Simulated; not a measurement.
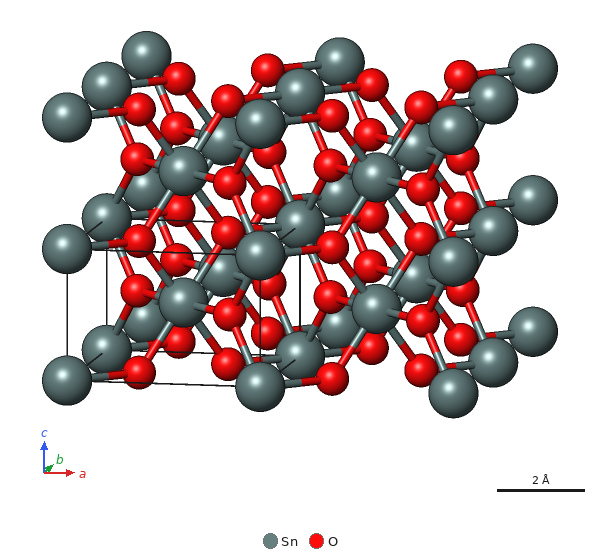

**Figure 1.** The structure as given in the input (ball-and-stick view of the cell of the calculation, repeated 2 × 2 × 2, seen slightly off an axis). Near neighbours in the crystal (not all of them lie inside the picture): Sn has 6 O at 1.95 to 2.03 Å; O has 3 Sn at 1.95 to 2.03 Å.

**SnO2: single-point calculation**

- system: SnO2 (6 atoms in the cell)
- method: DFT LDA, scalar-relativistic, plane waves, PAW, PAW set soft_1, no spin polarisation

The structure derives from a Materials Project entry. Figures and captions count atoms from 1; the log counts them from 0 in places.

### Input file
```yaml
crystal:
  lattice:
    - [4.5684689812, 0.0, 0.0]
    - [0.0, 4.5689536805, 0.0]
    - [0.0, 0.0, 3.0863613216]
  atoms:
    - { symbol: Sn, position: [0.5, 0.5, 0.5] }
    - { symbol: Sn, position: [0.0, 0.0, 0.0] }
    - { symbol: O, position: [0.3059920358, 0.3234744991, 0.0] }
    - { symbol: O, position: [0.8059920358, 0.1765255009, 0.5] }
    - { symbol: O, position: [0.1940079642, 0.8234744991, 0.5] }
    - { symbol: O, position: [0.6940079642, 0.6765255009, 0.0] }
basis:
  ecutwfc: 520.0
kpoints:
  mp_grid: { grid: [6, 6, 8] }
hamiltonian:
  xc: lda
  pseudopotentials: { kind: paw, paw: { folder: soft_1 } }
scf:
  occupations: { method: gaussian, width: 0.05 }
output:
  forces: true
  stress: true
  eigenvalues: true
  write_density: true
  write_potential: true
  elf: true
  volumetric_format: npy
```

Run on 2 threads of Arm Neoverse N1, 98 GiB of memory available, shared host.

Command:
```bash
dft run input.yaml --threads 2 --pin off --max-ram 4096MiB --backend cpu --events-out ev --progress --plain --runs-dir out
```

### Output
```
Warning: [file] the record states the generating functional pbe (its physics header spells it `PBE`), which answers neither for hamiltonian.xc's functional nor for the lda family's — results may be inconsistent (PPs are generated against a specific XC)
Warning: [file] the record states the generating functional pbe (its physics header spells it `PBE`), which answers neither for hamiltonian.xc's functional nor for the lda family's — results may be inconsistent (PPs are generated against a specific XC)
Engine: dft, aarch64-unknown-linux-gnu
Pseudopotentials: kind: paw
Pseudopotential: Sn, paw, valence charge 14, recommended cutoff 420 eV (normal), [file]
Pseudopotential: O, paw, valence charge 6, recommended cutoff 420 eV (normal), [file]
Functional definition: SPW92
  exchange = slater_x
  correlation = pw_c
Crystal: 6 atoms, lattice volume = 64.422 Å³
Basis set: ecut = 520 eV, 1747 PW (Γ)
Bands: 32, of which v1, the nominal top of the filled ones, is band 26 counted from 1 (25 counted from 0)
Symmetry: 8 space group operations
Space group: Pnnm (ITA 58), of the structure as read, at distance tolerance 4.0e-5 Å
k-points: 80 of 288
Non-local potential: Sn, projectors of the file, l = 0: 2, l = 1: 2, l = 2: 2, l = 3: 1
Non-local potential: O, projectors of the file, l = 0: 2, l = 1: 2, l = 2: 1
PAW form: soft (Blöchl's): semilocal exchange-correlation on the pseudo side does not see the compensation charge
PAW frozen core: Sn, regenerated for the run's functional, and the local potential with it (the file was generated under x = pbe(κ = 0.804, μ = 0.2195149727645171), c = pbe(β = 0.06672455060314922))
PAW frozen core: O, regenerated for the run's functional, and the local potential with it (the file was generated under x = pbe(κ = 0.804, μ = 0.2195149727645171), c = pbe(β = 0.06672455060314922))
PAW one-centre angular grid: Sn, 590 points (default); XC on 64 Gauss nodes
PAW one-centre angular grid: O, 110 points (default); XC on 64 Gauss nodes
Initial density: superposition of atomic densities (chi_scale 0.1, normalization cell, long waves kept (reshape's long-wave potential 0.00 eV rms))
Initial wavefunctions: pseudopotential atomic-orbital guess
Functional: x = slater, c = lda
SCF iter   1: F=—  HF=-13980.895081 eV  |F-HF|=—  |Δ(HF+E_count)|=         —  Δρ=8.56e-2  dr2=3.84e0  ethr=3.10e-3  ⟨swp⟩=6.3  Hψ=11725  notcnv=0  defer=1
preconditioner: auto → Resta (q_TF=auto, 2.633 Å⁻¹)  ε∞=3.5  [insulator: Δε(μ)=3.089 eV  Ē_g=20.992 eV  σ=0.050 eV  W_gap=1.00  n_scr=18 (ndim 8)  ℏωp=33.4 eV  f_vac=0.000  D(μ)=0.00/eV (n_scr^D=0)  ε∞_Penn≈3.5]
SCF iter   2: F=—  HF=-13979.933041 eV  |F-HF|=—  |Δ(HF+E_count)|=   9.62e-1  Δρ=3.69e-2  dr2=5.13e-1  ethr=3.10e-3  ⟨swp⟩=2.5  Hψ=5112  notcnv=0  defer=145
SCF iter   3: F=—  HF=-13979.800839 eV  |F-HF|=—  |Δ(HF+E_count)|=   1.32e-1  Δρ=1.27e-2  dr2=8.34e-2  ethr=9.86e-4  ⟨swp⟩=3.0  Hψ=4364  notcnv=0  defer=145
SCF iter   4: F=—  HF=-13979.777486 eV  |F-HF|=—  |Δ(HF+E_count)|=   2.34e-2  Δρ=2.03e-3  dr2=2.32e-3  ethr=1.60e-4  ⟨swp⟩=2.3  Hψ=3500  notcnv=0  defer=145
SCF iter   5: F=—  HF=-13979.777472 eV  |F-HF|=—  |Δ(HF+E_count)|=   1.42e-5  Δρ=6.87e-4  dr2=2.20e-4  ethr=4.45e-6  ⟨swp⟩=2.8  Hψ=4565  notcnv=0  defer=145
SCF iter   6: F=—  HF=-13979.777496 eV  |F-HF|=—  |Δ(HF+E_count)|=   2.44e-5  Δρ=8.09e-5  dr2=3.03e-6  ethr=4.23e-7  ⟨swp⟩=2.2  Hψ=3772  notcnv=0  defer=145
SCF iter   7: F=—  HF=-13979.777495 eV  |F-HF|=—  |Δ(HF+E_count)|=   1.03e-6  Δρ=1.20e-5  dr2=1.05e-7  ethr=5.83e-9  ⟨swp⟩=2.0  Hψ=3503  notcnv=0  defer=145
SCF iter   8: F=-13979.777495 eV  HF=-13979.777495 eV  |F-HF|=3.51e-10  |Δ(HF+E_count)|=   7.56e-9  Δρ=1.68e-6  dr2=1.44e-9  ethr=1.92e-10  ⟨swp⟩=15.6  Hψ=19301  notcnv=0
SCF 1 converged in 8 iterations: F = -13979.777495 eV  dr2 = 1.44e-9
  greatest PAW one-centre occupation: 0.999 electrons in one spin orbital (limit 2), on the Sn atom at site 1 (counted from 0), in its partial waves of l = 2
```

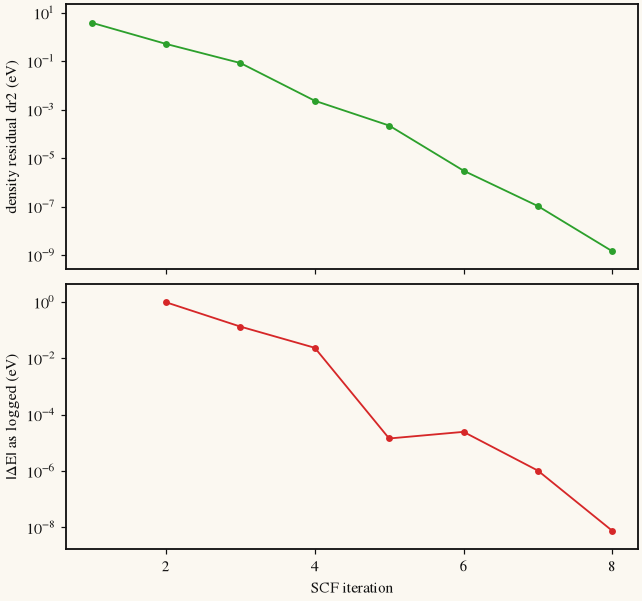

**Figure 2.** Convergence of the self-consistent field: density residual dr2 and size of the energy change against the SCF iteration. The residual falls at every step.

```
SCF converged after 8 iterations
Free energy (F): -13979.777495 eV
Harris-Foulkes:  -13979.777495 eV  (|F-HF|=3.51e-10)
Internal energy: -13979.777495 eV  (E = F + TS)
E sigma→0 (E₀):  -13979.777495 eV
Fermi energy:    12.095098 eV
--- Per-component energies (eV) ---
  E_band       = -44.415270
  E_kinetic    = 1033.048001
  E_local      = -2995.919103  (includes V_loc(G=0)·N_el)
  E_nonlocal   = 523.298191
  E_hartree    = 1385.121053
  E_xc         = -534.213940
  E_vxc        = -528.595122  (∫ρ·V_xc dr)
  E_paw        = -9071.906516  (= ΣΔE_a)
  E_vpaw       = -846.490431  (= ΣTr[D̂ρ^β])
  E_aug_tail   = 0.001041  (compensation charges beyond the density's cutoff)
  E_ewald      = -4320.443690
  E_core_change = 1.237468  (= ΣΔE_core)
  E_smearing   = -0.000000  (= −TS)
  E_closure    = -0.000000  (closes the sum)
  Σ components = -13979.777495   (vs F -13979.777495, Δ=0.00e0)
--- Forces (eV/Å), atoms counted from 1 ---
  atom   1  Sn     0.00000000     0.00000000     0.00000000
  atom   2  Sn     0.00000000     0.00000000     0.00000000
  atom   3  O     -1.62184599    -1.50939799     0.00000000
  atom   4  O     -1.62184599     1.50939799     0.00000000
  atom   5  O      1.62184599    -1.50939799     0.00000000
  atom   6  O      1.62184599     1.50939799     0.00000000
  max |Σ_I F_I| component: 2.22e-16 eV/Å
--- Stress (GPa, compression-positive) ---
       25.606154       0.000000       0.000000
        0.000000      24.067108       0.000000
        0.000000       0.000000      40.449660
  P = ⅓ Tr σ = 30.0410 GPa (300.410 kbar)
--- Band table (eV; the first three rows and the last of 80) ---
  k-point 0: bands = ["-10.4334", "-9.8010", "-8.9229", "-8.9151", "-8.8825", "-8.6686", "-8.6655", "-8.5211", "-8.4826", "-8.4787", "-8.1757", "-6.2869", "-6.2009", "-4.0465", "2.7482", "6.2866", "6.2998", "6.6789", "7.3348", "8.3441", "8.8149", "9.7316", "9.7975", "9.9944", "10.0130", "10.8108", "13.3794", "17.4144", "17.6180", "17.6785", "21.8926", "22.6207"]
  k-point 1: bands = ["-10.3161", "-9.6030", "-9.1808", "-9.1790", "-8.8434", "-8.6946", "-8.6576", "-8.5215", "-8.5165", "-8.5122", "-8.1465", "-5.8795", "-5.8044", "-4.1990", "2.6035", "6.2368", "6.4812", "6.8551", "7.3667", "7.4426", "8.7369", "8.9882", "9.0558", "10.1018", "10.1074", "10.6547", "14.2737", "17.8558", "18.3223", "18.3809", "20.9601", "23.2868"]
  k-point 2: bands = ["-10.0053", "-9.6554", "-9.6522", "-9.0752", "-8.7863", "-8.7365", "-8.6288", "-8.5797", "-8.5766", "-8.5248", "-8.0358", "-5.0446", "-4.9874", "-4.6913", "2.3335", "5.6740", "6.2256", "6.9805", "7.2109", "7.7220", "7.7572", "7.8977", "8.2654", "9.9744", "10.0253", "10.2134", "15.9778", "18.6417", "19.8294", "19.8616", "20.1542", "22.8719"]
  k-point 79: bands = ["-10.1683", "-10.1683", "-9.2752", "-9.2752", "-8.6667", "-8.6667", "-8.5470", "-8.5470", "-8.4748", "-8.4748", "-6.3604", "-6.3604", "-4.0570", "-4.0570", "2.1258", "2.1258", "5.1797", "5.1797", "8.1738", "8.1738", "8.5131", "8.5131", "9.6361", "9.6361", "9.8812", "9.8812", "17.1915", "17.1915", "19.7422", "19.7422", "22.4482", "22.4482"]
```

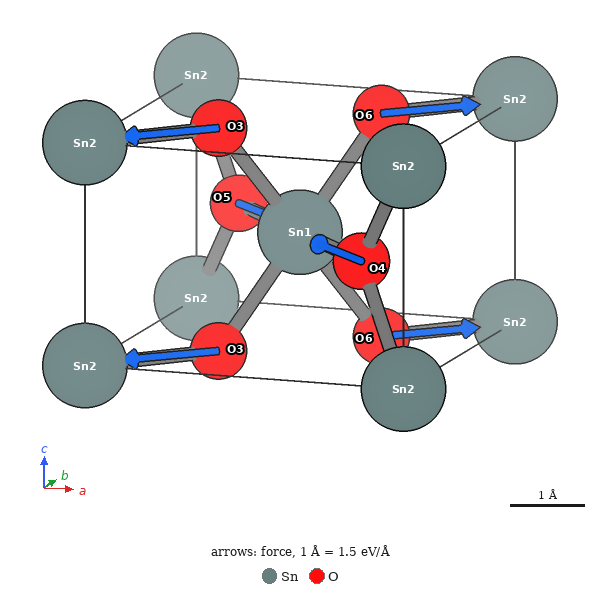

**Figure 3.** Forces on the atoms as blue arrows (ball-and-stick view of the cell of the calculation, seen slightly off an axis; atoms are numbered from 1 in the order of the input). The largest act on all 4 O atoms (2.22 eV/Å). The geometry is not a stationary point of this energy.

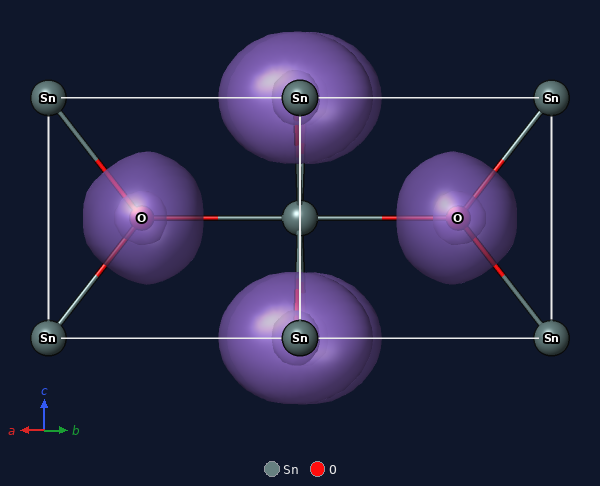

**Figure 4.** Isosurface of the ELF at 0.65 (purple), seen along [110]. Core shells and regions of very low density are left out. Sticks mark near contacts. The outline is the cell set on symmetry axes. Along the contacts the grid gives the following. Sn–O (1.95 Å): the ELF is about 0.30 at the midpoint. Sn–O (2.03 Å): the ELF is about 0.25 at the midpoint. In a PAW calculation such maps are meaningful between the atoms, not at the nuclei.

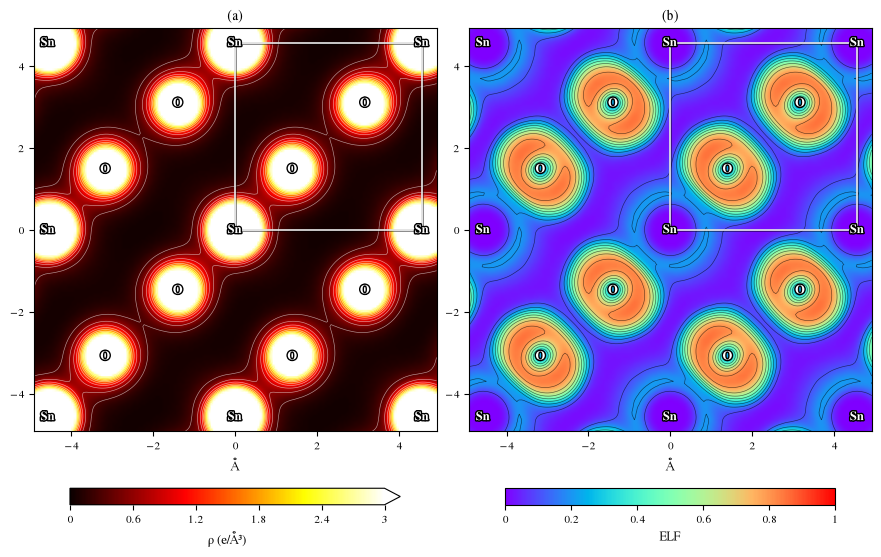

**Figure 5.** (a) valence electron density; (b) ELF on the (001) plane of the conventional cell. Atoms in the plane: Sn and O. Sn–O (2.03 Å): ρ is about 0.67 e/Å³ halfway; the ELF is about 0.25 at the midpoint. Away from the nuclei the density in this plane falls to 0.04 e/Å³ at its lowest.

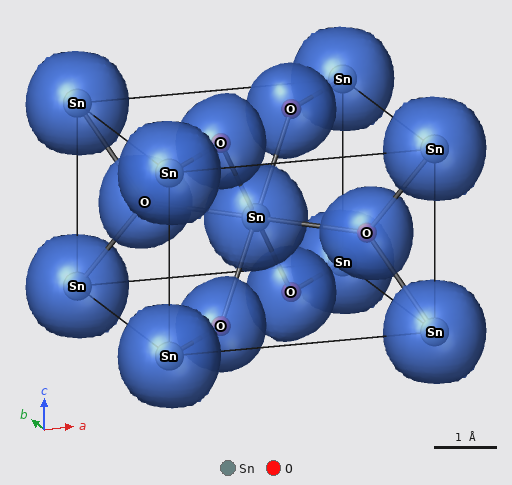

**Figure 6.** Isosurface of the valence charge density (pseudo) at 1 e/Å³ (blue), seen slightly off an axis. Sticks mark near contacts. The outline is the cell set on symmetry axes. At this value the density breaks into separate islands; it holds about 70 % of the electrons treated as valence (semicore included). It is pinched off along the Sn–O (1.95 Å) and Sn–O (2.03 Å) contacts. On the grid the lowest density along these lines, outside the cores, is 0.81 e/Å³ (Sn–O, 1.95 Å) and 0.67 e/Å³ (Sn–O, 2.03 Å).

### Summary

- outcome: converged
- space group (tolerance 0.01 Å): Pnnm (58)
- electrons treated: 52
- free energy: −13979.7775 eV
- Fermi energy: 12.095 eV
- gap on the k-point mesh: 2.57 eV
- pressure: 30.04 GPa
- largest force (length of the vector): 2.216 eV/Å
- wall time: 15 s (CPU time 30 s)
- peak memory: 0.43 GiB

### Remarks

Warnings of the run: the PAW datasets were made with another functional. The cell is under a pressure of 30 GPa at this level, so it is not at its equilibrium volume.
